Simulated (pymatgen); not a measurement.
# X-ray and neutron powder patterns of FeNi

FeNi in the trigonal space group R3̄m; a = 2.516 Å and c = 12.395 Å (computed by DFT). The two patterns below are simulations from the same structure, for Co Kα₁ radiation (1.7890 Å) and neutrons of 1.622 Å (without magnetic scattering). The axis d doesn’t depend on the wavelength, so lines of the same planes stand at the same place.

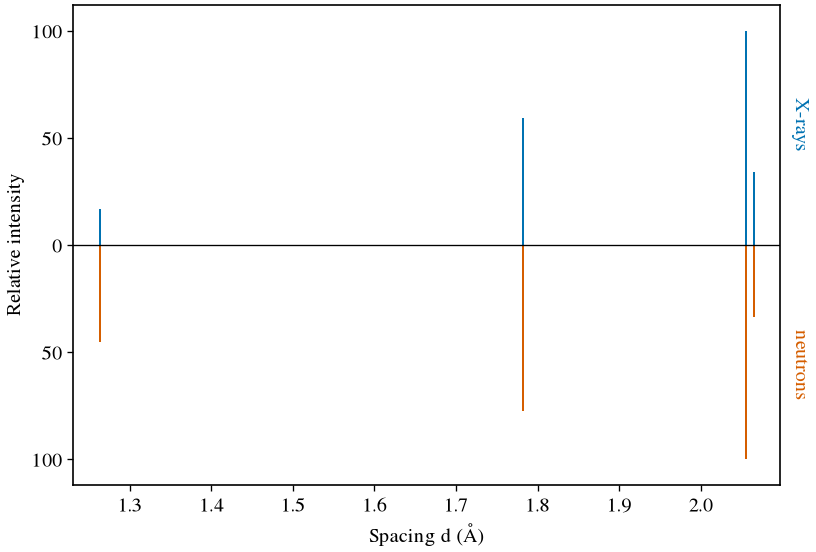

(012), at d = 2.055 Å, is the strongest line with both in the range shown. (018) goes from 17 % with X-rays to 45 % with neutrons. X-rays scatter from electrons, so Ni with 28 of them outweighs Fe with 26, and the atoms' scattering falls off towards small d. Neutrons scatter from nuclei, without such a fall-off, and with scattering lengths that have nothing to do with the number of electrons: 10.3 fm for Ni and 9.4 fm for Fe. The X-ray pattern was computed with a B factor of 0.9 Å², the neutron pattern with the atoms at rest. Both patterns are scaled to their strongest line in the range shown; lines under about 2 % are missing. The structure is taken as given: this run doesn't tell whether it is the form that the compound takes at room conditions.

What the underlying runs cost (pymatgen, FeNi), all on 1 thread of Arm Neoverse V2, shared host:

| run | wall time |
| --- | --- |
| X-ray powder pattern | 1.2 s |
| neutron powder pattern | 1.2 s |
